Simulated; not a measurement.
**hypothetical RbGdBr3: which magnetic order is lowest**

Aim: find out whether hypothetical RbGdBr3 carries moments, and which collinear order costs least.

Calculated with an electronic-structure code; PBE with U = 6 eV on Gd f; plane-wave spin-polarised DFT, collinear, default PAW files, relaxation of atoms and cell.

### 1. Starting point

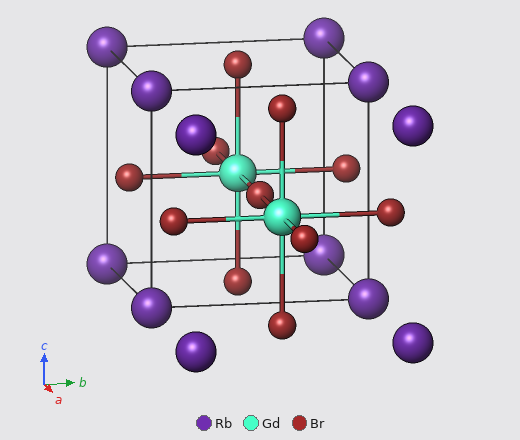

The starting structure, seen slightly off an axis (rubidium purple, gadolinium teal, bromine red). 2×1×1 cells are drawn. Some periodic images of atoms are drawn too.

### 2. Coarse relaxation

Lattice and positions are set free, within the symmetry that the program keeps.

File input.yaml:

```yaml
crystal:
  lattice:
    - [5.520558, 0.0, 0.0]
    - [0.0, 5.520558, 0.0]
    - [0.0, 0.0, 5.520558]
  atoms:
    - { symbol: Rb, position: [0.0, 0.0, 0.0] }
    - { symbol: Gd, position: [0.5, 0.5, 0.5], spin: 7.0 }
    - { symbol: Br, position: [0.5, 0.5, 0.0] }
    - { symbol: Br, position: [0.5, 0.0, 0.5] }
    - { symbol: Br, position: [0.0, 0.5, 0.5] }
magnetization:
  spin_polarized: true
kpoints:
  mp_grid: { grid: [4, 4, 4] }
hamiltonian:
  xc: pbe
  hubbard: { sites: [{ species: Gd, l: f, u_eff: 6.0 }] }
scf:
  occupations: { method: fermi_dirac, width: 0.05 }
  lower_state_search: "off"
relax:
  adjacent_minimum: "off"
  f_tol: 0.05
  max_steps: 40
  cell: { stress_tol: 0.5 }
```

Run with:

```
$ dft run input.yaml --threads 2 --pin off --max-ram 5120MiB --backend cpu --events-out ev --progress --plain --runs-dir out
```

Numbers of over 12 decimals in the logs are rounded to 6 here.

The program printed:

```text
Rb: projections on atomic orbitals take those of the free atom [Ar 3d10] 4s2 4p6 5s1, of charge +0.00 (hamiltonian.pseudopotentials.projection_atoms); the dataset's partial waves leave at most 2.5e-6 of an orbital's norm unspanned inside its sphere
Gd: projections on atomic orbitals take those of the free atom [Kr 4d10] 4f7 5s2 5p6 5d1 6s2, of charge +0.00 (hamiltonian.pseudopotentials.projection_atoms); the dataset's partial waves leave at most 2.5e-4 of an orbital's norm unspanned inside its sphere
Br: projections on atomic orbitals take those of the free atom [Ar 3d10] 4s2 4p5, of charge +0.00 (hamiltonian.pseudopotentials.projection_atoms); the dataset's partial waves leave at most 2.8e-6 of an orbital's norm unspanned inside its sphere
Engine: dft, aarch64-unknown-linux-gnu
Pseudopotentials: kind: paw
Pseudopotential: Rb, paw, valence charge 9, recommended cutoff 420 eV (normal), Rb.paw
Pseudopotential: Gd, paw, valence charge 18, recommended cutoff 420 eV (normal), Gd.paw
Pseudopotential: Br, paw, valence charge 7, recommended cutoff 420 eV (normal), Br.paw
Functional definition: PBE
  parameter kappa = 0.804
  parameter beta = 0.066725
  exchange = pbe_x(kappa = kappa, mu = beta*pi^2/3)
  correlation = pbe_c(beta = beta)
Crystal: 5 atoms, lattice volume = 168.248 Å³
Basis set: ecut = 420 eV, 3287 PW (Γ), exchange–correlation on 80×80×80 points (8 copies of the dense FFT grid, shifted against one another)
Bands: 33, of which v1, the nominal top of the filled ones, is band 24 counted from 1 (23 counted from 0)
Symmetry: 48 space group operations
Space group: Pm-3m (ITA 221), of the structure as read, at distance tolerance 5.5e-5 Å
Magnetic group: BNS 221.92 (UNI 1594), of the structure as read, at distance tolerance 5.5e-5 Å
k-points: 10 of 64
Non-local potential: Rb, projectors of the file, l = 0: 3, l = 1: 2, l = 2: 2
Non-local potential: Gd, projectors of the file, l = 0: 3, l = 1: 2, l = 2: 2, l = 3: 3
Non-local potential: Br, projectors of the file, l = 0: 2, l = 1: 2, l = 2: 2
PAW form: soft (Blöchl's): semilocal exchange-correlation on the pseudo side does not see the compensation charge
PAW one-centre angular grid: Rb, 110 points (default); XC on 64 Gauss nodes
PAW one-centre angular grid: Gd, 590 points (default); XC on 64 Gauss nodes
PAW one-centre angular grid: Br, 110 points (default); XC on 64 Gauss nodes
Initial density: superposition of atomic densities (chi_scale 0.1, normalization cell, long waves kept (reshape's long-wave potential 0.00 eV rms))
Starting moments: Σ|m| = 7 μB on 1 of 5 sites
Initial wavefunctions: pseudopotential atomic-orbital guess
Functional: x = pbe(κ = 0.804, μ = 0.219515), c = pbe(β = 0.066725)
SCF iter   1: F=—  HF=-20957.976631 eV  |F-HF|=—  |Δ(HF+E_count)|=         —  Δρ=1.20e-1 (↑1.20e-1 ↓5.90e-2)  dr2=2.76e1  dr2_m=9.96e0  M=5.998 μB ∫|m|=6.100 μB  β_m=0.30  ethr=3.10e-3  ⟨swp⟩=7.8  Hψ=2987  notcnv=0
preconditioner: auto → Resta (q_TF=auto, 2.214 Å⁻¹)  ε∞=4.6  [insulator: Δε(μ)=0.220 eV  Ē_g=9.335 eV  σ=0.050 eV  W_gap=0.61  n_scr=26 (ndim 8)  ℏωp=17.6 eV  f_vac=0.002  D(μ)=15.64/eV (n_scr^D=178)  ε∞_Penn≈4.6]
spin=Collinear: Resta preconditioning applied to the charge; magnetization (m = ρ↑ − ρ↓) channel mixes plain (no charge-response kernel on spin).
SCF iter   2: F=—  HF=-20956.655820 eV  |F-HF|=—  |Δ(HF+E_count)|=    1.32e0  Δρ=1.15e-1 (↑7.13e-2 ↓1.15e-1)  dr2=2.59e0  dr2_m=1.32e1  M=7.966 μB ∫|m|=8.047 μB  β_m=1.00  ethr=3.10e-3  ⟨swp⟩=5.2  Hψ=1966  notcnv=0  defer=38
preconditioner: auto → Kerker (q_TF=auto, 2.214 Å⁻¹)  [metal: Δε(μ)=0.101 eV  Ē_g=10.783 eV  σ=0.050 eV  W_gap=0.47  n_scr=26 (ndim 8)  ℏωp=17.6 eV  f_vac=0.003  D(μ)=1.10/eV (n_scr^D=0)]
spin=Collinear: Kerker preconditioning applied to the charge; magnetization (m = ρ↑ − ρ↓) channel mixes plain (no charge-response kernel on spin).
[...]
SCF iter  15: F=—  HF=-20956.774634 eV  |F-HF|=—  |Δ(HF+E_count)|=   3.09e-6  Δρ=5.04e-6 (↑5.01e-6 ↓5.04e-6)  dr2=5.28e-7  dr2_m=4.32e-10  M=7.916 μB ∫|m|=7.981 μB  β_m=0.97  ethr=7.89e-9  ⟨swp⟩=2.0  Hψ=1121  notcnv=0  defer=11
SCF iter  16: F=-20956.774634 eV  HF=-20956.774634 eV  |F-HF|=2.87e-8  |Δ(HF+E_count)|=   2.53e-7  Δρ=1.88e-6 (↑1.88e-6 ↓1.88e-6)  dr2=7.31e-8  dr2_m=5.71e-10  M=7.916 μB ∫|m|=7.981 μB  ethr=2.08e-10  ⟨swp⟩=3.0  Hψ=2564  notcnv=0
SCF 1 converged in 16 iterations: F = -20956.774634 eV  dr2 = 7.31e-8
[...]
relax step   1: F+E_penalty+E_count = -20956.77463386 eV  Δ(F+E_penalty+E_count) = +0.000e0 eV  max|allowed force component| = 1.611e-29 eV/Å  Δτ_max = 0.0000 Å  P = +3.985 GPa  Ω = 168.248 Å³  (16 SCF iters, dr2 threshold 1.00e-7 eV, accepted)
[...]
relax step   2: F+E_penalty+E_count = -20957.01133243 eV  Δ(F+E_penalty+E_count) = -2.367e-1 eV  max|allowed force component| = 8.112e-30 eV/Å  Δτ_max = 0.0000 Å  P = +0.669 GPa  Ω = 185.647 Å³  energy of the carried Pulay correction = -1.360e-3 eV  (7 SCF iters, dr2 threshold 5.00e-7 eV, accepted)
[...]
relax step   4: F+E_penalty+E_count = -20957.02282936 eV  Δ(F+E_penalty+E_count) = -2.154e-3 eV  max|allowed force component| = 2.794e-29 eV/Å  Δτ_max = 0.0000 Å  P = +0.136 GPa  Ω = 189.603 Å³  stress off target by 1.36e-1 GPa  SCF on the basis re-selected at this cell (its energy is not comparable with the rows above)  (5 SCF iters)
basis re-selected at this cell: Δ(F+E_penalty+E_count) = -2.154e-3 eV, ΔP = +0.014 GPa vs the last step (what re-selecting the basis moved, of the pressure what is left beyond the Pulay correction that the steps carried, after the strain that the cell walked since its last selection, with what the two solves' SCF thresholds leave and, on support functions, any second-order correction that the steps lacked; it is no m [...]
SCF converged after 5 iterations
Magnetization: 7.9683 μB (27.9841 up, 20.0159 down)
Absolute magnetization: 8.0529 μB (∫|ρ↑−ρ↓|, with the PAW one-centre terms)
Spin contamination: 0.0121 ħ² per cell (⟨S²⟩ above its minimum at these occupations)
Per-site moments (μB) at R_I (Å): [(0.00586861, 1.675679), (7.383021, 1.184884), (-0.0054889, 1.184884), (-0.0054889, 1.184884), (-0.0054889, 1.184884)]
Free energy (F): -20957.022829 eV
Harris-Foulkes:  -20957.022829 eV  (|F-HF|=3.09e-9)
Internal energy: -20957.010084 eV  (E = F + TS)
E sigma→0 (E₀):  -20957.016457 eV
Entropy (-TS):   -0.012745 eV (-2.549 meV/atom)
Fermi energy:    6.871563 eV
--- Per-component energies (eV) ---
  E_band       = -315.556770
  E_kinetic    = 1000.621904
  E_local      = -4494.292719  (includes V_loc(G=0)·N_el)
  E_nonlocal   = 667.678677
  E_hartree    = 1703.649149
  E_xc         = -1160.084241
  E_vxc        = -704.008735  (∫ρ·V_xc dr)
  E_hubbard    = 0.065811  (on-site DFT+U / exact-exchange correction)
  E_vhub       = -20.924693  (the Hubbard potential's part of the band-sum identity)
  E_paw        = -15804.697465  (= ΣΔE_a)
  E_vpaw       = -171.930070  (= ΣTr[D̂ρ^β])
  E_aug_tail   = -0.000001  (compensation charges beyond the density's cutoff)
  E_ewald      = -2869.951201
  E_smearing   = -0.012745  (= −TS)
  E_closure    = -0.000000  (closes the sum)
  Σ components = -20957.022829   (vs F -20957.022829, Δ=0.00e0)
--- Forces (eV/Å), atoms counted from 1 ---
  atom   1  Rb    -0.00000000    -0.00000000     0.00000000
  atom   2  Gd     0.00000000     0.00000000    -0.00000000
  atom   3  Br     0.00000000     0.00000000     0.00000000
  atom   4  Br     0.00000000     0.00000000    -0.00000000
  atom   5  Br     0.00000000     0.00000000     0.00000000
  max |Σ_I F_I| component: 3.91e-29 eV/Å
--- Stress (GPa, compression-positive) ---
        0.135540      -0.000000      -0.000000
       -0.000000       0.135540      -0.000000
       -0.000000      -0.000000       0.135540
  P = ⅓ Tr σ = 0.1355 GPa (1.355 kbar)
Occupation matrices written to <dir>
--- Relaxed structure (3 steps of the walk, 3 accepted, 1 SCFs on fresh bases) ---
  F+E_penalty+E_count = -20957.02282936 eV   max|allowed force component| = 2.794e-29 eV/Å   (the final SCF, on the basis selected at the relaxed cell)
  cell:  # Å, volume = 189.6031 Å³
    - [5.744891, 0, 0]
    - [0, 5.744891, 0]
    - [0, 0, 5.744891]
  atoms:
    - { symbol: Rb, position: [0, 0, 0] }
    - { symbol: Gd, position: [0.5, 0.5, 0.5] }
    - { symbol: Br, position: [0.5, 0.5, 0] }
    - { symbol: Br, position: [0.5, 0, 0.5] }
    - { symbol: Br, position: [0, 0.5, 0.5] }
```

Wall time 16 s (2 threads of Arm Neoverse V2, shared host); peak memory 0.56 GiB.

Step by step:

```
step  energy less that of the first step (eV)  largest force component (eV/Å)  pressure (GPa)  volume (Å³)
   1                                   0.0000                          0.0000            3.98       168.25
   2                                  -0.2367                          0.0000            0.67       185.65
   3                                  -0.2460                          0.0000            0.12       189.60
  4*                                  -0.2482                          0.0000            0.14       189.60
```

Relaxation steps marked * repeat the geometry before them on a plane-wave basis chosen anew for their cell, so energy and pressure can jump there.

The run keeps the 48 symmetry operations that it works with, so distortions that break them were not tested.

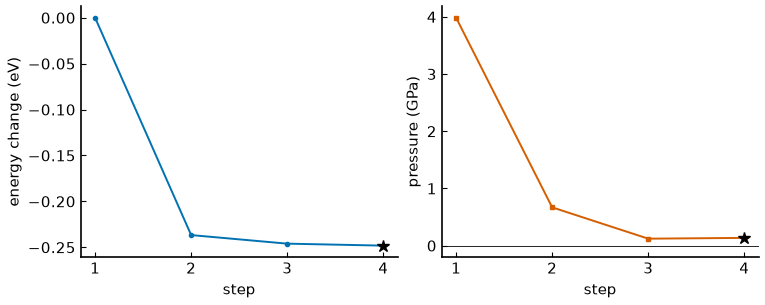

Energy and pressure along the relaxation. Stars mark steps on a basis chosen anew.

```
conventional cell, symmetrised  before  after   change
                         a (Å)   5.521  5.745   +4.1 %
                         b (Å)   5.521  5.745   +4.1 %
                         c (Å)   5.521  5.745   +4.1 %
              volume (Å³/atom)   33.65  37.92  +12.7 %
```

The relaxation ends with a pressure of 0.14 GPa.

### 3. Relaxing the structure

This relaxation starts from the cell in which the run before ended, with a plane-wave basis chosen for that cell.

input.yaml, the sections that differ from step 2:

```yaml
crystal:
  lattice:
    - [5.74489082, 0.0, 0.0]
    - [0.0, 5.74489082, 0.0]
    - [0.0, 0.0, 5.74489082]
  atoms:
    - { symbol: Rb, position: [0.0, 0.0, 0.0] }
    - { symbol: Gd, position: [0.5, 0.5, 0.5], spin: 7.0 }
    - { symbol: Br, position: [0.5, 0.5, 0.0] }
    - { symbol: Br, position: [0.5, 0.0, 0.5] }
    - { symbol: Br, position: [0.0, 0.5, 0.5] }
relax:
  adjacent_minimum: "off"
  f_tol: 0.01
  max_steps: 60
  cell: {}
# magnetization, kpoints, hamiltonian, scf: as in step 2
```

The program printed:

```text
[...]
Crystal: 5 atoms, lattice volume = 189.603 Å³
Basis set: ecut = 420 eV, 3743 PW (Γ), exchange–correlation on 80×80×80 points (8 copies of the dense FFT grid, shifted against one another)
Bands: 33, of which v1, the nominal top of the filled ones, is band 24 counted from 1 (23 counted from 0)
Symmetry: 48 space group operations
[...]
k-points: 10 of 64
[...]
Starting moments: Σ|m| = 7 μB on 1 of 5 sites
[...]
SCF iter   1: F=—  HF=-20958.389122 eV  |F-HF|=—  |Δ(HF+E_count)|=         —  Δρ=1.13e-1 (↑1.13e-1 ↓5.31e-2)  dr2=4.65e1  dr2_m=6.77e0  M=5.734 μB ∫|m|=5.765 μB  β_m=0.30  ethr=3.10e-3  ⟨swp⟩=8.3  Hψ=2941  notcnv=0
[...]
SCF iter  16: F=-20957.022829 eV  HF=-20957.022829 eV  |F-HF|=2.02e-9  |Δ(HF+E_count)|=   1.46e-7  Δρ=8.45e-7 (↑7.43e-7 ↓8.45e-7)  dr2=8.33e-9  dr2_m=2.11e-10  M=7.968 μB ∫|m|=8.054 μB  ethr=2.08e-10  ⟨swp⟩=4.5  Hψ=2095  notcnv=0
SCF 1 converged in 16 iterations: F = -20957.022829 eV  dr2 = 8.33e-9
[...]
relax step   1: F+E_penalty+E_count = -20957.02282935 eV  Δ(F+E_penalty+E_count) = +0.000e0 eV  max|allowed force component| = 8.571e-29 eV/Å  Δτ_max = 0.0000 Å  P = +0.136 GPa  Ω = 189.603 Å³  (16 SCF iters, dr2 threshold 1.00e-7 eV, accepted)
[...]
relax step   2: F+E_penalty+E_count = -20957.02317126 eV  Δ(F+E_penalty+E_count) = -3.419e-4 eV  max|allowed force component| = 1.835e-29 eV/Å  Δτ_max = 0.0000 Å  P = +0.050 GPa  Ω = 190.275 Å³  energy of the carried Pulay correction = -4.672e-5 eV  (5 SCF iters, dr2 threshold 4.59e-8 eV, accepted)
[...]
relax step   3: F+E_penalty+E_count = -20957.02323376 eV  Δ(F+E_penalty+E_count) = -6.250e-5 eV  max|allowed force component| = 1.004e-29 eV/Å  Δτ_max = 0.0000 Å  P = +0.050 GPa  Ω = 190.275 Å³  stress off target by 4.99e-2 GPa  SCF on the basis re-selected at this cell (its energy is not comparable with the rows above)  (6 SCF iters)
[...]
SCF converged after 6 iterations
Magnetization: 7.9683 μB (27.9842 up, 20.0158 down)
Absolute magnetization: 8.0534 μB (∫|ρ↑−ρ↓|, with the PAW one-centre terms)
[...]
Per-site moments (μB) at R_I (Å): [(0.00587311, 1.677657), (7.384876, 1.186282), (-0.00563593, 1.186282), (-0.00563593, 1.186282), (-0.00563593, 1.186282)]
Free energy (F): -20957.023234 eV
[...]
Internal energy: -20957.010315 eV  (E = F + TS)
E sigma→0 (E₀):  -20957.016774 eV
Entropy (-TS):   -0.012919 eV (-2.584 meV/atom)
Fermi energy:    6.836923 eV
[...]
--- Stress (GPa, compression-positive) ---
        0.049856      -0.000000       0.000000
        0.000000       0.049856       0.000000
        0.000000       0.000000       0.049856
  P = ⅓ Tr σ = 0.0499 GPa (0.499 kbar)
Occupation matrices written to <dir>
--- Relaxed structure (2 steps of the walk, 2 accepted, 1 SCFs on fresh bases) ---
[...]
cell:  # Å, volume = 190.2753 Å³
    - [5.751672, 0, 0.0]
    - [0, 5.751672, 0.0]
    - [0.0, 0.0, 5.751672]
  atoms:
    - { symbol: Rb, position: [0, 0, 0] }
    - { symbol: Gd, position: [0.5, 0.5, 0.5] }
    - { symbol: Br, position: [0.5, 0.5, 0] }
    - { symbol: Br, position: [0.5, 0, 0.5] }
    - { symbol: Br, position: [0, 0.5, 0.5] }
```

It took 13 s on 2 threads; peak memory 0.56 GiB; 25 s of CPU time.

Step by step:

```
step  energy less that of the first step (eV)  largest force component (eV/Å)  pressure (GPa)  volume (Å³)
   1                                   0.0000                          0.0000            0.14       189.60
   2                                  -0.0003                          0.0000            0.05       190.28
  3*                                  -0.0004                          0.0000            0.05       190.28
```

Relaxation steps marked * repeat the geometry before them on a plane-wave basis chosen anew for their cell, so energy and pressure can jump there.

Forces are held to the 48 operations that the run works with; a distortion that breaks them can't arise in this run.

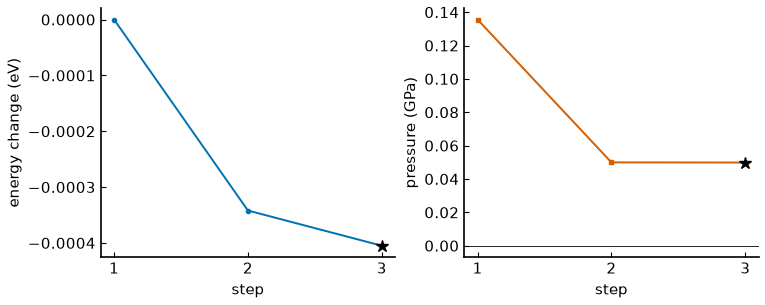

Energy and pressure along the relaxation. Stars mark steps on a basis chosen anew.

```
conventional cell, symmetrised  before  after  change
                         a (Å)   5.745  5.752  +0.1 %
                         b (Å)   5.745  5.752  +0.1 %
                         c (Å)   5.745  5.752  +0.1 %
              volume (Å³/atom)   37.92  38.06  +0.4 %
```

The relaxed structure:

```cif
data_structure
_symmetry_space_group_name_H-M 'P 1'
_symmetry_Int_Tables_number 1
_cell_length_a 5.7517
_cell_length_b 5.7517
_cell_length_c 5.7517
_cell_angle_alpha 90.000
_cell_angle_beta 90.000
_cell_angle_gamma 90.000
_cell_volume 190.28
loop_
_atom_site_label
_atom_site_type_symbol
_atom_site_fract_x
_atom_site_fract_y
_atom_site_fract_z
_atom_site_occupancy
Rb1 Rb 0.00000 0.00000 0.00000 1
Gd2 Gd 0.50000 0.50000 0.50000 1
Br3 Br 0.50000 0.50000 0.00000 1
Br4 Br 0.50000 0.00000 0.50000 1
Br5 Br 0.00000 0.50000 0.50000 1
```

### 4. Run 1 (ferro +)

The first start has every moment pointing the same way.

input.yaml, the sections that differ from step 3:

```yaml
crystal:
  lattice:
    - [5.75167241, 0.0, 0.0]
    - [0.0, 5.75167241, 0.0]
    - [0.0, 0.0, 5.75167241]
  atoms:
    - { symbol: Rb, position: [0.0, 0.0, 0.0] }
    - { symbol: Gd, position: [0.5, 0.5, 0.5], spin: 7.0 }
    - { symbol: Br, position: [0.5, 0.5, 0.0] }
    - { symbol: Br, position: [0.5, 0.0, 0.5] }
    - { symbol: Br, position: [0.0, 0.5, 0.5] }
checkpoint:
  write: ground.run
  compress: false
  write_wavefunctions: false
  write_every: 100000
# magnetization, kpoints, hamiltonian, scf: as in step 3
# relax: removed
```

The program printed:

```text
[...]
Crystal: 5 atoms, lattice volume = 190.275 Å³
Basis set: ecut = 420 eV, 3743 PW (Γ)
Bands: 33, of which v1, the nominal top of the filled ones, is band 24 counted from 1 (23 counted from 0)
Symmetry: 48 space group operations
[...]
k-points: 10 of 64
[...]
Starting moments: Σ|m| = 7 μB on 1 of 5 sites
[...]
SCF iter   1: F=—  HF=-20958.397159 eV  |F-HF|=—  |Δ(HF+E_count)|=         —  Δρ=1.13e-1 (↑1.13e-1 ↓5.35e-2)  dr2=4.76e1  dr2_m=6.63e0  M=5.717 μB ∫|m|=5.747 μB  β_m=0.30  ethr=3.10e-3  ⟨swp⟩=8.3  Hψ=2939  notcnv=0
[...]
SCF iter  14: F=-20957.023400 eV  HF=-20957.023400 eV  |F-HF|=3.32e-8  |Δ(HF+E_count)|=   1.20e-6  Δρ=2.25e-6 (↑2.06e-6 ↓2.25e-6)  dr2=6.96e-8  dr2_m=1.21e-9  M=7.968 μB ∫|m|=8.054 μB  ethr=2.08e-10  ⟨swp⟩=6.8  Hψ=3136  notcnv=0
SCF 1 converged in 14 iterations: F = -20957.023400 eV  dr2 = 6.96e-8
[...]
SCF converged after 14 iterations
Magnetization: 7.9683 μB (27.9842 up, 20.0158 down)
Absolute magnetization: 8.0534 μB (∫|ρ↑−ρ↓|, with the PAW one-centre terms)
[...]
Per-site moments (μB) at R_I (Å): [(0.00587219, 1.677657), (7.384862, 1.186282), (-0.00562814, 1.186282), (-0.00562814, 1.186282), (-0.00562814, 1.186282)]
Free energy (F): -20957.023400 eV
[...]
Internal energy: -20957.010483 eV  (E = F + TS)
E sigma→0 (E₀):  -20957.016941 eV
Entropy (-TS):   -0.012917 eV (-2.583 meV/atom)
Fermi energy:    6.837005 eV
[...]
Occupation matrices written to <dir>
```

Wall time 6.3 s (2 threads); peak memory 0.51 GiB.

Site moment by atom:

```
atom  site moment (μB)
 Rb1              0.01
 Gd2              7.38
 Br3             -0.01
 Br4             -0.01
 Br5             -0.01
```

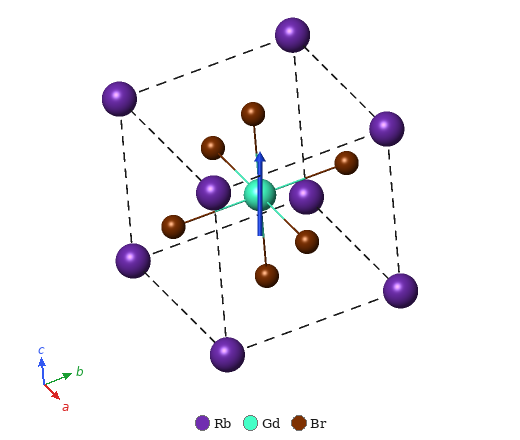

Site moment as arrows, the longest 7.38 μB. Up and down stand for the sign. Arrows give size and sign along the axis of quantisation, drawn up and down the page. Some periodic images of atoms are drawn too.

The run ends ferromagnetic, with moments up to 7.38 μB.

[end of part 1 of 2]

[Logs and program files are shortened in this print: banners, set-up blocks, solver, clock and traceback lines can be left out without a mark of their own.]

[Logs are printed without paths, hosts, clocks, repeated set-up lines and the standing remarks that a program may print on its own settings, such as how far it seeks lower states.]

[Hosts, paths, dates, database ids (printed as entryN), source tags and the programs' standing remarks are cut or masked in the printed files.]

[Where a cell is said to come from a database of computed structures, the database is the Materials Project.]
